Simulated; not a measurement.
## MoTe$_{2}$: geometry relaxation (part 1 of 2)

- system: MoTe$_{2}$ (P6₃/mmc, 6 atoms in the cell)
- method: DFT LDA, scalar-relativistic, plane waves, PAW, no spin polarisation

The structure derives from a Materials Project entry. Figures and captions count atoms from 1; the log counts them from 0 in places.

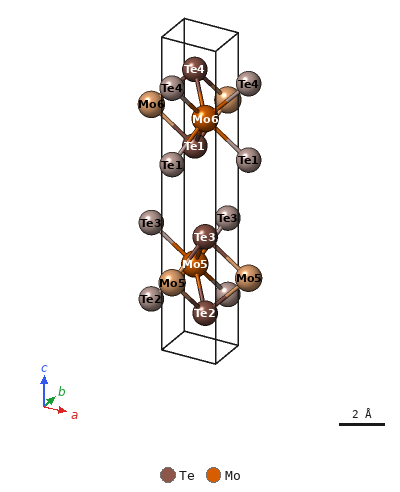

The starting structure (ball-and-stick view of the cell of the calculation, seen slightly off an axis; neighbours outside the cell are drawn fainter; atoms are numbered from 1 in the order of the input). Near neighbours in the crystal (not all of them lie inside the picture): Te has 3 Mo at 2.73 Å; Mo has 6 Te at 2.73 Å.

## Input file
```yaml
crystal:
  lattice:
    - [3.56565456, 0.0, 0.0]
    - [-1.78282728, 3.08794743, 0.0]
    - [0.0, 0.0, 14.64777841]
  atoms:
    - { symbol: Te, position: [0.33333333, 0.66666667, 0.62782269] }
    - { symbol: Te, position: [0.66666667, 0.33333333, 0.12782269] }
    - { symbol: Te, position: [0.66666667, 0.33333333, 0.37217731] }
    - { symbol: Te, position: [0.33333333, 0.66666667, 0.87217731] }
    - { symbol: Mo, position: [0.33333333, 0.66666667, 0.25] }
    - { symbol: Mo, position: [0.66666667, 0.33333333, 0.75] }
basis:
  ecutwfc: 420
kpoints:
  mp_grid: { grid: [12, 12, 2] }
hamiltonian:
  xc: lda
scf:
  occupations: { method: gaussian, width: 0.02 }
output:
  forces: true
  stress: true
  eigenvalues: true
relax:
  adjacent_minimum: "off"
  f_tol: 0.005
  max_steps: 80
  cell: { stress_tol: 0.05 }
```

Run on 4 threads of Arm Neoverse V2, 24 GiB of memory available, shared host.

Run as:
```bash
dft run input.yaml --threads 4 --pin off --max-ram 8192MiB --backend cpu --events-out ev --progress --plain --runs-dir out
```

## What the program printed
```
Engine: dft, aarch64-unknown-linux-gnu
Pseudopotentials: kind: paw
Pseudopotential: Te, paw, valence charge 16, recommended cutoff 420 eV (normal), Te.paw
Pseudopotential: Mo, paw, valence charge 14, recommended cutoff 420 eV (normal), Mo.paw
Functional definition: SPW92
  exchange = slater_x
  correlation = pw_c
Crystal: 6 atoms, lattice volume = 161.280 Å³
Basis set: ecut = 420 eV, 3151 PW (Γ)
Bands: 56, of which v1, the nominal top of the filled ones, is band 46 counted from 1 (45 counted from 0)
Symmetry: 24 space group operations
Space group: P63/mmc (ITA 194), of the structure as read, at distance tolerance 5.4e-5 Å
k-points: 38 of 288
Non-local potential: Te, projectors of the file, l = 0: 2, l = 1: 2, l = 2: 2, l = 3: 2
Non-local potential: Mo, projectors of the file, l = 0: 3, l = 1: 2, l = 2: 2, l = 3: 1
PAW form: soft (Blöchl's): semilocal exchange-correlation on the pseudo side does not see the compensation charge
PAW frozen core: Te, regenerated for the run's functional, and the local potential with it (the file was generated under x = pbe(κ = 0.804, μ = 0.2195149727645171), c = pbe(β = 0.06672455060314922))
PAW frozen core: Mo, regenerated for the run's functional, and the local potential with it (the file was generated under x = pbe(κ = 0.804, μ = 0.2195149727645171), c = pbe(β = 0.06672455060314922))
PAW one-centre angular grid: Te, 590 points (default); XC on 64 Gauss nodes
PAW one-centre angular grid: Mo, 590 points (default); XC on 64 Gauss nodes
Initial density: superposition of atomic densities (neutral atoms: chi_scale 0, normalization atom), corrected by the library's trained network
Initial wavefunctions: pseudopotential atomic-orbital guess
Functional: x = slater, c = lda
SCF iter   1: F=—  HF=-36996.060189 eV  |F-HF|=—  |Δ(HF+E_count)|=         —  Δρ=6.72e-3  dr2=3.61e-2  ethr=1.77e-3  ⟨swp⟩=7.6  Hψ=8239  notcnv=0
preconditioner: auto → Resta (q_TF=auto, 2.485 Å⁻¹)  ε∞=6.7  [insulator: Δε(μ)=0.921 eV  Ē_g=7.324 eV  σ=0.020 eV  W_gap=1.00  n_scr=52 (ndim 8)  ℏωp=17.5 eV  f_vac=0.060  D(μ)=0.00/eV (n_scr^D=0)  ε∞_Penn≈6.7]
SCF iter   2: F=—  HF=-36996.057538 eV  |F-HF|=—  |Δ(HF+E_count)|=   2.65e-3  Δρ=3.59e-3  dr2=1.19e-2  ethr=3.92e-5  ⟨swp⟩=2.7  Hψ=3489  notcnv=0  defer=109
SCF iter   3: F=—  HF=-36996.057140 eV  |F-HF|=—  |Δ(HF+E_count)|=   3.98e-4  Δρ=1.81e-3  dr2=4.90e-3  ethr=1.30e-5  ⟨swp⟩=2.3  Hψ=2868  notcnv=0  defer=109
SCF iter   4: F=—  HF=-36996.056808 eV  |F-HF|=—  |Δ(HF+E_count)|=   3.32e-4  Δρ=2.62e-4  dr2=1.09e-4  ethr=5.32e-6  ⟨swp⟩=2.0  Hψ=2207  notcnv=0  defer=109
SCF iter   5: F=—  HF=-36996.056822 eV  |F-HF|=—  |Δ(HF+E_count)|=   1.44e-5  Δρ=7.06e-5  dr2=9.38e-6  ethr=1.18e-7  ⟨swp⟩=2.0  Hψ=2702  notcnv=0  defer=109
SCF iter   6: F=—  HF=-36996.056826 eV  |F-HF|=—  |Δ(HF+E_count)|=   4.13e-6  Δρ=1.62e-5  dr2=7.67e-7  ethr=1.02e-8  ⟨swp⟩=2.0  Hψ=2428  notcnv=0  defer=109
SCF iter   7: F=-36996.056827 eV  HF=-36996.056827 eV  |F-HF|=1.50e-8  |Δ(HF+E_count)|=   3.77e-7  Δρ=5.04e-6  dr2=4.74e-8  ethr=1.09e-10  ⟨swp⟩=10.6  Hψ=8699  notcnv=0
SCF 1 converged in 7 iterations: F = -36996.056827 eV  dr2 = 4.74e-8
  greatest PAW one-centre occupation: 0.999 electrons in one spin orbital (limit 2), on the Te atom at site 2 (counted from 0), in its partial waves of l = 2
relax step   1: F+E_penalty+E_count = -36996.05682671 eV  Δ(F+E_penalty+E_count) = +0.000e0 eV  max|allowed force component| = 3.169e-1 eV/Å  Δτ_max = 0.0000 Å  P = -4.639 GPa  Ω = 161.280 Å³  (7 SCF iters, dr2 threshold 1.00e-7 eV, accepted)
Crystal: 6 atoms, lattice volume = 142.390 Å³
Basis set: ecut = 420 eV, 2783 PW (Γ)
Initial density: handed on by an earlier stage of this run
Initial wavefunctions: those handed on with the density
iter 1 solved again at ethr=2.57e-4 eV; its pass at ethr=3.10e-3 eV (dr2=2.37e-1 eV) is discarded
SCF iter   1: F=—  HF=-36996.107347 eV  |F-HF|=—  |Δ(HF+E_count)|=         —  Δρ=6.20e-3  dr2=2.36e-1  ethr=2.57e-4  ⟨swp⟩=1.9  Hψ=11596  notcnv=0
preconditioner: auto → Resta (q_TF=auto, 2.537 Å⁻¹)  ε∞=6.5  [insulator: Δε(μ)=0.856 eV  Ē_g=7.927 eV  σ=0.020 eV  W_gap=1.00  n_scr=52 (ndim 8)  ℏωp=18.7 eV  f_vac=0.022  D(μ)=0.00/eV (n_scr^D=0)  ε∞_Penn≈6.5]
SCF iter   2: F=—  HF=-36996.080185 eV  |F-HF|=—  |Δ(HF+E_count)|=   2.72e-2  Δρ=3.94e-3  dr2=2.99e-2  ethr=2.57e-4  ⟨swp⟩=3.0  Hψ=2951  notcnv=0
SCF iter   3: F=—  HF=-36996.074800 eV  |F-HF|=—  |Δ(HF+E_count)|=   5.38e-3  Δρ=1.78e-3  dr2=1.26e-2  ethr=3.24e-5  ⟨swp⟩=2.2  Hψ=2977  notcnv=0
SCF iter   4: F=—  HF=-36996.072673 eV  |F-HF|=—  |Δ(HF+E_count)|=   2.13e-3  Δρ=4.65e-4  dr2=3.61e-4  ethr=1.37e-5  ⟨swp⟩=2.9  Hψ=3034  notcnv=0
SCF iter   5: F=—  HF=-36996.072616 eV  |F-HF|=—  |Δ(HF+E_count)|=   5.69e-5  Δρ=1.14e-4  dr2=2.25e-5  ethr=3.92e-7  ⟨swp⟩=2.0  Hψ=2805  notcnv=0
SCF iter   6: F=—  HF=-36996.072618 eV  |F-HF|=—  |Δ(HF+E_count)|=   2.12e-6  Δρ=2.27e-5  dr2=9.75e-7  ethr=2.45e-8  ⟨swp⟩=2.2  Hψ=2753  notcnv=0
SCF iter   7: F=-36996.072618 eV  HF=-36996.072618 eV  |F-HF|=1.20e-8  |Δ(HF+E_count)|=   2.26e-7  Δρ=5.28e-6  dr2=5.57e-8  ethr=6.52e-10  ⟨swp⟩=6.4  Hψ=7975  notcnv=0
SCF 2 converged in 7 iterations: F = -36996.072618 eV  dr2 = 5.57e-8
  greatest PAW one-centre occupation: 1.000 electrons in one spin orbital (limit 2), on the Te atom at site 3 (counted from 0), in its partial waves of l = 2
relax step   2: F+E_penalty+E_count = -36996.07261808 eV  Δ(F+E_penalty+E_count) = -1.579e-2 eV  max|allowed force component| = 7.897e-1 eV/Å  Δτ_max = 0.0328 Å  P = +6.043 GPa  Ω = 142.390 Å³  energy of the carried Pulay correction = +4.093e-3 eV  (7 SCF iters, dr2 threshold 6.00e-7 eV, accepted)
Crystal: 6 atoms, lattice volume = 147.054 Å³
Basis set: ecut = 420 eV, 2885 PW (Γ)
iter 1 solved again at ethr=1.70e-4 eV; its pass at ethr=3.10e-3 eV (dr2=1.56e-1 eV) is discarded
SCF iter   1: F=—  HF=-36996.266627 eV  |F-HF|=—  |Δ(HF+E_count)|=         —  Δρ=5.67e-3  dr2=1.55e-1  ethr=1.70e-4  ⟨swp⟩=2.2  Hψ=10017  notcnv=0
preconditioner: auto → Resta (q_TF=auto, 2.523 Å⁻¹)  ε∞=6.8  [insulator: Δε(μ)=0.779 eV  Ē_g=7.632 eV  σ=0.020 eV  W_gap=1.00  n_scr=52 (ndim 8)  ℏωp=18.4 eV  f_vac=0.017  D(μ)=0.00/eV (n_scr^D=0)  ε∞_Penn≈6.8]
SCF iter   2: F=—  HF=-36996.251749 eV  |F-HF|=—  |Δ(HF+E_count)|=   1.49e-2  Δρ=3.24e-3  dr2=2.54e-2  ethr=1.69e-4  ⟨swp⟩=3.0  Hψ=3005  notcnv=0
SCF iter   3: F=—  HF=-36996.248195 eV  |F-HF|=—  |Δ(HF+E_count)|=   3.55e-3  Δρ=1.35e-3  dr2=3.69e-3  ethr=2.76e-5  ⟨swp⟩=2.3  Hψ=2781  notcnv=0
SCF iter   4: F=—  HF=-36996.247362 eV  |F-HF|=—  |Δ(HF+E_count)|=   8.34e-4  Δρ=2.69e-4  dr2=1.24e-4  ethr=4.01e-6  ⟨swp⟩=2.0  Hψ=2635  notcnv=0
SCF iter   5: F=—  HF=-36996.247337 eV  |F-HF|=—  |Δ(HF+E_count)|=   2.48e-5  Δρ=5.02e-5  dr2=3.77e-6  ethr=1.35e-7  ⟨swp⟩=2.0  Hψ=2810  notcnv=0
SCF iter   6: F=-36996.247337 eV  HF=-36996.247337 eV  |F-HF|=3.79e-8  |Δ(HF+E_count)|=   3.33e-7  Δρ=1.04e-5  dr2=1.92e-7  ethr=6.52e-10  ⟨swp⟩=7.4  Hψ=8816  notcnv=0
SCF 3 converged in 6 iterations: F = -36996.247337 eV  dr2 = 1.92e-7
relax step   3: F+E_penalty+E_count = -36996.24733743 eV  Δ(F+E_penalty+E_count) = -1.747e-1 eV  max|allowed force component| = 4.330e-2 eV/Å  Δτ_max = 0.0512 Å  P = -0.600 GPa  Ω = 147.054 Å³  energy of the carried Pulay correction = +3.036e-3 eV  (6 SCF iters, dr2 threshold 6.00e-7 eV, accepted)
Crystal: 6 atoms, lattice volume = 145.983 Å³
Basis set: ecut = 420 eV, 2825 PW (Γ)
iter 1 solved again at ethr=1.60e-6 eV; its pass at ethr=3.10e-3 eV (dr2=1.48e-3 eV) is discarded
SCF iter   1: F=—  HF=-36996.252661 eV  |F-HF|=—  |Δ(HF+E_count)|=         —  Δρ=1.06e-3  dr2=1.51e-3  ethr=1.60e-6  ⟨swp⟩=3.0  Hψ=11818  notcnv=0
preconditioner: auto → Resta (q_TF=auto, 2.526 Å⁻¹)  ε∞=6.8  [insulator: Δε(μ)=0.746 eV  Ē_g=7.634 eV  σ=0.020 eV  W_gap=1.00  n_scr=52 (ndim 8)  ℏωp=18.4 eV  f_vac=0.014  D(μ)=0.00/eV (n_scr^D=0)  ε∞_Penn≈6.8]
SCF iter   2: F=—  HF=-36996.252361 eV  |F-HF|=—  |Δ(HF+E_count)|=   3.00e-4  Δρ=5.93e-4  dr2=4.71e-4  ethr=1.60e-6  ⟨swp⟩=1.0  Hψ=2128  notcnv=0
SCF iter   3: F=—  HF=-36996.252273 eV  |F-HF|=—  |Δ(HF+E_count)|=   8.73e-5  Δρ=3.38e-4  dr2=4.55e-4  ethr=5.12e-7  ⟨swp⟩=2.1  Hψ=2988  notcnv=0
SCF iter   4: F=—  HF=-36996.252216 eV  |F-HF|=—  |Δ(HF+E_count)|=   5.69e-5  Δρ=6.76e-5  dr2=9.88e-6  ethr=4.94e-7  ⟨swp⟩=2.0  Hψ=2264  notcnv=0
SCF iter   5: F=—  HF=-36996.252216 eV  |F-HF|=—  |Δ(HF+E_count)|=   5.88e-7  Δρ=2.29e-5  dr2=1.14e-6  ethr=1.07e-8  ⟨swp⟩=2.0  Hψ=2449  notcnv=0
SCF iter   6: F=-36996.252216 eV  HF=-36996.252216 eV  |F-HF|=5.24e-10  |Δ(HF+E_count)|=   9.94e-8  Δρ=5.12e-6  dr2=5.16e-8  ethr=6.52e-10  ⟨swp⟩=5.5  Hψ=7800  notcnv=0
SCF 4 converged in 6 iterations: F = -36996.252216 eV  dr2 = 5.16e-8
  greatest PAW one-centre occupation: 0.999 electrons in one spin orbital (limit 2), on the Te atom at site 3 (counted from 0), in its partial waves of l = 2
relax step   4: F+E_penalty+E_count = -36996.25221587 eV  Δ(F+E_penalty+E_count) = -4.878e-3 eV  max|allowed force component| = 1.277e-1 eV/Å  Δτ_max = 0.0085 Å  P = -0.022 GPa  Ω = 145.983 Å³  energy of the carried Pulay correction = +3.276e-3 eV  (6 SCF iters, dr2 threshold 6.00e-7 eV, accepted)
Crystal: 6 atoms, lattice volume = 142.628 Å³
Basis set: ecut = 420 eV, 2775 PW (Γ)
iter 1 solved again at ethr=1.18e-5 eV; its pass at ethr=3.10e-3 eV (dr2=1.09e-2 eV) is discarded
SCF iter   1: F=—  HF=-36996.259573 eV  |F-HF|=—  |Δ(HF+E_count)|=         —  Δρ=2.69e-3  dr2=1.08e-2  ethr=1.18e-5  ⟨swp⟩=2.9  Hψ=10753  notcnv=0
preconditioner: auto → Resta (q_TF=auto, 2.536 Å⁻¹)  ε∞=6.9  [insulator: Δε(μ)=0.651 eV  Ē_g=7.672 eV  σ=0.020 eV  W_gap=1.00  n_scr=52 (ndim 8)  ℏωp=18.7 eV  f_vac=0.008  D(μ)=0.00/eV (n_scr^D=0)  ε∞_Penn≈6.9]
SCF iter   2: F=—  HF=-36996.257659 eV  |F-HF|=—  |Δ(HF+E_count)|=   1.91e-3  Δρ=1.47e-3  dr2=3.51e-3  ethr=1.17e-5  ⟨swp⟩=1.3  Hψ=2180  notcnv=0
SCF iter   3: F=—  HF=-36996.256983 eV  |F-HF|=—  |Δ(HF+E_count)|=   6.77e-4  Δρ=1.96e-4  dr2=7.12e-5  ethr=3.82e-6  ⟨swp⟩=2.0  Hψ=2543  notcnv=0
SCF iter   4: F=—  HF=-36996.256972 eV  |F-HF|=—  |Δ(HF+E_count)|=   1.01e-5  Δρ=5.79e-5  dr2=7.04e-6  ethr=7.74e-8  ⟨swp⟩=2.2  Hψ=2655  notcnv=0
SCF iter   5: F=—  HF=-36996.256972 eV  |F-HF|=—  |Δ(HF+E_count)|=   5.32e-7  Δρ=1.48e-5  dr2=7.04e-7  ethr=7.65e-9  ⟨swp⟩=2.5  Hψ=3321  notcnv=0
SCF iter   6: F=-36996.256972 eV  HF=-36996.256972 eV  |F-HF|=6.82e-9  |Δ(HF+E_count)|=   2.19e-9  Δρ=3.08e-6  dr2=1.58e-8  ethr=6.52e-10  ⟨swp⟩=5.7  Hψ=7157  notcnv=0
SCF 5 converged in 6 iterations: F = -36996.256972 eV  dr2 = 1.58e-8
relax step   5: F+E_penalty+E_count = -36996.25697190 eV  Δ(F+E_penalty+E_count) = -4.756e-3 eV  max|allowed force component| = 2.123e-2 eV/Å  Δτ_max = 0.0423 Å  P = +0.239 GPa  Ω = 142.628 Å³  energy of the carried Pulay correction = +4.038e-3 eV  (6 SCF iters, dr2 threshold 6.00e-7 eV, accepted)
Crystal: 6 atoms, lattice volume = 143.815 Å³
Basis set: ecut = 420 eV, 2813 PW (Γ)
iter 1 solved again at ethr=1.18e-6 eV; its pass at ethr=3.10e-3 eV (dr2=1.09e-3 eV) is discarded
SCF iter   1: F=—  HF=-36996.258634 eV  |F-HF|=—  |Δ(HF+E_count)|=         —  Δρ=8.74e-4  dr2=1.09e-3  ethr=1.18e-6  ⟨swp⟩=2.7  Hψ=11113  notcnv=0
preconditioner: auto → Resta (q_TF=auto, 2.533 Å⁻¹)  ε∞=6.9  [insulator: Δε(μ)=0.697 eV  Ē_g=7.643 eV  σ=0.020 eV  W_gap=1.00  n_scr=52 (ndim 8)  ℏωp=18.6 eV  f_vac=0.012  D(μ)=0.00/eV (n_scr^D=0)  ε∞_Penn≈6.9]
SCF iter   2: F=—  HF=-36996.258424 eV  |F-HF|=—  |Δ(HF+E_count)|=   2.11e-4  Δρ=4.33e-4  dr2=3.19e-4  ethr=1.18e-6  ⟨swp⟩=2.4  Hψ=2740  notcnv=0
SCF iter   3: F=—  HF=-36996.258383 eV  |F-HF|=—  |Δ(HF+E_count)|=   4.01e-5  Δρ=2.45e-4  dr2=8.37e-5  ethr=3.47e-7  ⟨swp⟩=2.4  Hψ=2818  notcnv=0
SCF iter   4: F=—  HF=-36996.258353 eV  |F-HF|=—  |Δ(HF+E_count)|=   3.06e-5  Δρ=4.74e-5  dr2=5.06e-6  ethr=9.09e-8  ⟨swp⟩=2.2  Hψ=2615  notcnv=0
SCF iter   5: F=—  HF=-36996.258352 eV  |F-HF|=—  |Δ(HF+E_count)|=   4.67e-7  Δρ=1.49e-5  dr2=5.00e-7  ethr=5.50e-9  ⟨swp⟩=1.6  Hψ=2362  notcnv=0
SCF iter   6: F=-36996.258352 eV  HF=-36996.258352 eV  |F-HF|=3.08e-9  |Δ(HF+E_count)|=   2.29e-8  Δρ=3.43e-6  dr2=2.13e-8  ethr=2.24e-10  ⟨swp⟩=5.9  Hψ=7422  notcnv=0
SCF 6 converged in 6 iterations: F = -36996.258352 eV  dr2 = 2.13e-8
relax step   6: F+E_penalty+E_count = -36996.25835238 eV  Δ(F+E_penalty+E_count) = -1.380e-3 eV  max|allowed force component| = 4.221e-3 eV/Å  Δτ_max = 0.0136 Å  P = +0.006 GPa  Ω = 143.815 Å³  energy of the carried Pulay correction = +3.767e-3 eV  (6 SCF iters, dr2 threshold 2.06e-7 eV, accepted)
Initial wavefunctions: pseudopotential atomic-orbital guess (no wavefunctions were taken with the density)
iter 1 solved again at ethr=1.18e-7 eV; its pass at ethr=3.10e-3 eV (dr2=1.09e-4 eV) is discarded
SCF iter   1: F=—  HF=-36996.255028 eV  |F-HF|=—  |Δ(HF+E_count)|=         —  Δρ=1.15e-4  dr2=2.76e-6  ethr=1.18e-7  ⟨swp⟩=4.0  Hψ=14295  notcnv=0
preconditioner: auto → Resta (q_TF=auto, 2.533 Å⁻¹)  ε∞=6.9  [insulator: Δε(μ)=0.695 eV  Ē_g=7.647 eV  σ=0.020 eV  W_gap=1.00  n_scr=52 (ndim 8)  ℏωp=18.6 eV  f_vac=0.011  D(μ)=0.00/eV (n_scr^D=0)  ε∞_Penn≈6.9]
SCF iter   2: F=—  HF=-36996.255012 eV  |F-HF|=—  |Δ(HF+E_count)|=   1.69e-5  Δρ=5.78e-5  dr2=8.21e-7  ethr=3.00e-9  ⟨swp⟩=2.0  Hψ=3477  notcnv=0
SCF iter   3: F=—  HF=-36996.255012 eV  |F-HF|=—  |Δ(HF+E_count)|=   8.72e-8  Δρ=1.47e-5  dr2=3.44e-7  ethr=8.92e-10  ⟨swp⟩=2.0  Hψ=3781  notcnv=0
SCF iter   4: F=—  HF=-36996.255012 eV  |F-HF|=—  |Δ(HF+E_count)|=   3.11e-8  Δρ=5.95e-6  dr2=4.78e-8  ethr=3.74e-10  ⟨swp⟩=2.0  Hψ=2374  notcnv=0
SCF iter   5: F=—  HF=-36996.255012 eV  |F-HF|=—  |Δ(HF+E_count)|=   7.60e-9  Δρ=1.41e-6  dr2=3.02e-9  ethr=5.19e-11  ⟨swp⟩=1.3  Hψ=2220  notcnv=0
SCF iter   6: F=—  HF=-36996.255012 eV  |F-HF|=—  |Δ(HF+E_count)|=  7.42e-10  Δρ=1.75e-7  dr2=6.18e-11  ethr=3.28e-12  ⟨swp⟩=2.0  Hψ=2767  notcnv=0
SCF iter   7: F=-36996.255012 eV  HF=-36996.255012 eV  |F-HF|=7.28e-12  |Δ(HF+E_count)|=    0.00e0  Δρ=4.50e-8  dr2=4.46e-12  ethr=1.00e-12  ⟨swp⟩=4.2  Hψ=6489  notcnv=0
SCF 7 converged in 7 iterations: F = -36996.255012 eV  dr2 = 4.46e-12
relax step   7: F+E_penalty+E_count = -36996.25501158 eV  Δ(F+E_penalty+E_count) = +3.341e-3 eV  max|allowed force component| = 3.900e-3 eV/Å  Δτ_max = 0.0000 Å  P = -0.002 GPa  Ω = 143.815 Å³  stress off target by 3.36e-3 GPa  SCF on the basis re-selected at this cell (its energy is not comparable with the rows above)  (7 SCF iters)
```

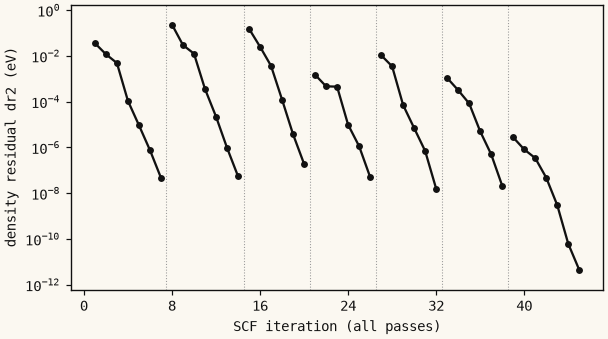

Convergence of the self-consistent field: density residual dr2 against the SCF iteration. The dotted lines part the SCF passes of the relaxation: geometry steps, rejected trials and re-solves on a re-selected basis. The 7 passes take 6 to 7 iterations each, 45 in all.

Time and hardware: the LDA cell relaxation behind this (6 atoms in its input) took 26 s of wall time on 4 threads of Arm Neoverse V2. The machine was shared with other jobs. The program was a development build.
